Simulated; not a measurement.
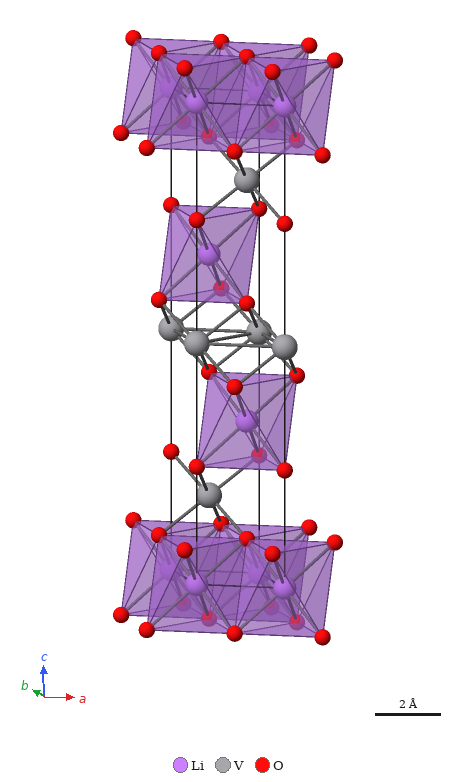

**Figure 1.** The input geometry (polyhedral view of the cell 3 times as large as that of the calculation, set on its symmetry axes, seen slightly off an axis; polyhedra are completed across the faces of the cell). An atom can appear more than once, as a periodic image.

# LiVO2: single-point calculation

System: LiVO2 (R-3m, 4 atoms in the cell).
Method: DFT, LDA, plane waves, PAW, no spin polarisation.

The structure derives from an entry of the Crystallography Open Database.

Input:
```yaml
crystal:
  lattice:
    - [1.400391379399, 0.8085163398837, 5.053731371497]
    - [-1.400391379399, 0.8085163398837, 5.053731371497]
    - [0.0, -1.617032679717, 5.053731371505]
  atoms:
    - { symbol: Li, position: [0.0, 0.0, 0.0] }
    - { symbol: V, position: [0.5, 0.5, 0.5] }
    - { symbol: O, position: [0.2442021493, 0.2442021493, 0.2442021493] }
    - { symbol: O, position: [0.7557978507, 0.7557978507, 0.7557978507] }
basis:
  ecutwfc: 420
  ecutrho_ratio: 4
kpoints:
  mp_grid: { grid: [14, 14, 14] }
hamiltonian:
  xc: lda
scf:
  occupations: { method: gaussian, width: 0.05 }
  lower_state_search: standard
  convergence: { dr2_threshold: 1.0e-08 }
output:
  forces: true
  stress: true
accuracy: medium
```

Machine: 4 threads of Arm Neoverse V1, 24 GiB of memory available, shared host.

Launch command:
```bash
dft run input.yaml --threads 4 --pin off --max-ram 9216MiB --backend cpu --events-out ev --progress --plain --runs-dir out
```

The program's output:
```
Warning: output.stress: scf.convergence.dr2_threshold = 1e-8 eV is looser than the 4e-10 eV advised for a printed stress (1e-10 eV for each atom of the cell: 4). What an SCF threshold leaves in a stress goes as its square root, and in the free energy as the threshold itself, and one threshold admits the most on a small cell: of the crystals measured, under no hybrid functional and no lock of the moments, on runs that ended without the residual-converged pass, on stresses that held no estimate of that error, the worst erred by over 100 MPa in a component at 1e-7 eV an atom and by under 5 at 1e-10. Set scf.convergence.dr2_threshold to 4e-10 eV or tighter. The threshold is an SCF's pass mark: one that does not reach it within its budget of iterations ends unconverged, or closes short of it on a stop that the run arms, and scf.convergence.dr2_threshold's page says what that costs each kind of run
basis.fft_grid_basis auto: the FFT boxes are laid along the combinations [[1, 0, -1], [0, 1, -1], [0, 0, 1]] of the cell's own vectors, 2.801, 2.801 and 5.306 Å long. The dense box has 20×20×36 points. Along the cell's own vectors, as sized, it would have 36×36×36, 3.24 times as many. Of the 12 symmetry operations that the crystal satisfies within crystal.symmetry.tolerance (time reversal apart; of a slab, those that keep its plane) the dense box along the cell's own vectors carries 12, and the one as laid loses 8 of those. basis.fft_grid_basis: typed keeps the cell's own vectors: state it where this run's energies or levels are differenced outside the engine with another run's, or held beside a run that keeps those vectors.
Engine: dft, aarch64-unknown-linux-gnu
Pseudopotentials: kind: paw
Pseudopotential: Li, paw, valence charge 3, recommended cutoff 420 eV (normal), Li.paw
Pseudopotential: V, paw, valence charge 13, recommended cutoff 420 eV (normal), V.paw
Pseudopotential: O, paw, valence charge 6, recommended cutoff 420 eV (normal), O.paw
Functional definition: SPW92
  exchange = slater_x
  correlation = pw_c
Crystal: 4 atoms, lattice volume = 34.332 Å³
Basis set: ecut = 420 eV, 683 PW (Γ), FFT grids on a1−a3, a2−a3, a3
Bands: 18, of which v1, the nominal top of the filled ones, is band 14 counted from 1 (13 counted from 0)
Symmetry: 12 space group operations
Space group: R-3m (ITA 166), of the structure as read, at distance tolerance 3.3e-5 Å
k-points: 288 of 2744
Non-local potential: Li, projectors of the file, l = 0: 3, l = 1: 2, l = 2: 1
Non-local potential: V, projectors of the file, l = 0: 3, l = 1: 2, l = 2: 3, l = 3: 1
Non-local potential: O, projectors of the file, l = 0: 2, l = 1: 2, l = 2: 1
PAW form: soft (Blöchl's): semilocal exchange-correlation on the pseudo side does not see the compensation charge
PAW frozen core: V, regenerated for the run's functional, and the local potential with it (the file was generated under x = pbe(κ = 0.804, μ = 0.2195149727645171), c = pbe(β = 0.06672455060314922))
PAW frozen core: O, regenerated for the run's functional, and the local potential with it (the file was generated under x = pbe(κ = 0.804, μ = 0.2195149727645171), c = pbe(β = 0.06672455060314922))
PAW one-centre angular grid: Li, 110 points (default); XC on 64 Gauss nodes
PAW one-centre angular grid: V, 590 points (default); XC on 64 Gauss nodes
PAW one-centre angular grid: O, 110 points (default); XC on 64 Gauss nodes
Initial density: superposition of atomic densities (neutral atoms: chi_scale 0, normalization atom), corrected by the library's trained network
Initial wavefunctions: pseudopotential atomic-orbital guess
Functional: x = slater, c = lda
SCF iter   1: F=—  HF=-4177.005161 eV  |F-HF|=—  |Δ(HF+E_count)|=         —  Δρ=1.90e-2  dr2=1.11e-1  ethr=1.77e-3  ⟨swp⟩=3.6  Hψ=20765  notcnv=0
preconditioner: auto → Kerker (q_TF=auto, 2.637 Å⁻¹)  [metal: Δε(μ)=0.005 eV  Ē_g=9.875 eV  σ=0.050 eV  W_gap=0.06  n_scr=10 (ndim 8)  ℏωp=26.9 eV  f_vac=0.000  D(μ)=2.00/eV (n_scr^D=22)]
SCF iter   2: F=—  HF=-4176.981002 eV  |F-HF|=—  |Δ(HF+E_count)|=   2.42e-2  Δρ=7.69e-3  dr2=2.14e-2  ethr=3.96e-4  ⟨swp⟩=2.0  Hψ=8587  notcnv=0  defer=16
SCF iter   3: F=—  HF=-4176.976478 eV  |F-HF|=—  |Δ(HF+E_count)|=   4.52e-3  Δρ=1.79e-3  dr2=1.03e-3  ethr=7.66e-5  ⟨swp⟩=2.6  Hψ=9186  notcnv=0  defer=16
SCF iter   4: F=—  HF=-4176.976297 eV  |F-HF|=—  |Δ(HF+E_count)|=   1.81e-4  Δρ=3.06e-4  dr2=2.98e-5  ethr=3.67e-6  ⟨swp⟩=1.1  Hψ=5221  notcnv=0  defer=16
SCF iter   5: F=—  HF=-4176.976293 eV  |F-HF|=—  |Δ(HF+E_count)|=   3.50e-6  Δρ=6.76e-5  dr2=1.03e-6  ethr=1.06e-7  ⟨swp⟩=2.0  Hψ=6091  notcnv=0  defer=16
SCF iter   6: F=—  HF=-4176.976292 eV  |F-HF|=—  |Δ(HF+E_count)|=   1.49e-6  Δρ=2.66e-5  dr2=3.51e-7  ethr=3.67e-9  ⟨swp⟩=2.7  Hψ=8614  notcnv=0  defer=16
SCF iter   7: F=—  HF=-4176.976292 eV  |F-HF|=—  |Δ(HF+E_count)|=   4.49e-8  Δρ=9.57e-6  dr2=8.58e-8  ethr=1.25e-9  ⟨swp⟩=1.1  Hψ=5427  notcnv=0  defer=16
SCF iter   8: F=—  HF=-4176.976292 eV  |F-HF|=—  |Δ(HF+E_count)|=   2.05e-8  Δρ=3.47e-6  dr2=1.11e-8  ethr=3.07e-10  ⟨swp⟩=2.0  Hψ=6818  notcnv=0  defer=16
SCF iter   9: F=-4176.976292 eV  HF=-4176.976292 eV  |F-HF|=2.26e-10  |Δ(HF+E_count)|=   3.29e-9  Δρ=7.24e-7  dr2=3.92e-10  ethr=3.57e-11  ⟨swp⟩=4.0  Hψ=15628  notcnv=0
SCF 1 converged in 9 iterations: F = -4176.976292 eV  dr2 = 3.92e-10
  greatest PAW one-centre occupation: 1.000 electrons in one spin orbital (limit 2), on the Li atom at site 0 (counted from 0), in its partial waves of l = 0
SCF converged after 9 iterations
Free energy (F): -4176.976292 eV
Harris-Foulkes:  -4176.976292 eV  (|F-HF|=2.26e-10)
Internal energy: -4176.973481 eV  (E = F + TS)
E sigma→0 (E₀):  -4176.974886 eV
Entropy (-TS):   -0.002811 eV (-0.703 meV/atom)
Fermi energy:    11.724481 eV
--- Per-component energies (eV) ---
  E_band       = -270.260638
  E_kinetic    = 708.756808
  E_local      = -2066.374212  (includes V_loc(G=0)·N_el)
  E_nonlocal   = 24.503595
  E_hartree    = 855.862523
  E_xc         = -286.346761
  E_vxc        = -367.033309  (∫ρ·V_xc dr)
  E_paw        = -1373.393904  (= ΣΔE_a)
  E_vpaw       = -281.844300  (= ΣTr[D̂ρ^β])
  E_aug_tail   = 0.005244  (compensation charges beyond the density's cutoff)
  E_ewald      = -2040.526768
  E_core_change = 0.539993  (= ΣΔE_core)
  E_smearing   = -0.002811  (= −TS)
  E_closure    = 0.000000  (closes the sum)
  Σ components = -4176.976292   (vs F -4176.976292, Δ=0.00e0)
--- Forces (eV/Å), atoms counted from 1 ---
  atom   1  Li     0.00000000     0.00000000     0.00000000
  atom   2  V      0.00000000     0.00000000     0.00000000
  atom   3  O      0.00000000    -0.00000000    -0.00033567
  atom   4  O      0.00000000     0.00000000     0.00033567
  max |Σ_I F_I| component: 1.08e-19 eV/Å
--- Stress (GPa, compression-positive) ---
      -11.971865       0.000000       0.000000
        0.000000     -11.971865       0.000000
        0.000000       0.000000     -11.957055
  P = ⅓ Tr σ = -11.9669 GPa (-119.669 kbar)
```

Summary:

```csv
quantity,value
outcome,converged
space group (tolerance 0.01 Å),R-3m (166)
electrons treated,28
free energy,−4176.9763 eV
Fermi energy,11.724 eV
pressure,−11.97 GPa
largest force (length of the vector),under 0.001 eV/Å
wall time,3 s (CPU time 11 s)
peak memory,0.44 GiB
```

Remarks:

Settings chosen away from the usual ones: scf.lower_state_search = "standard", scf.convergence.dr2_threshold = 1e-08, accuracy = "medium". The program warns: the SCF threshold is looser than advised for the printed stress. The run has no spin polarisation, so a magnetic state may lie lower. The cell is under a tension of 12.0 GPa at this level, so it is not at its equilibrium volume.
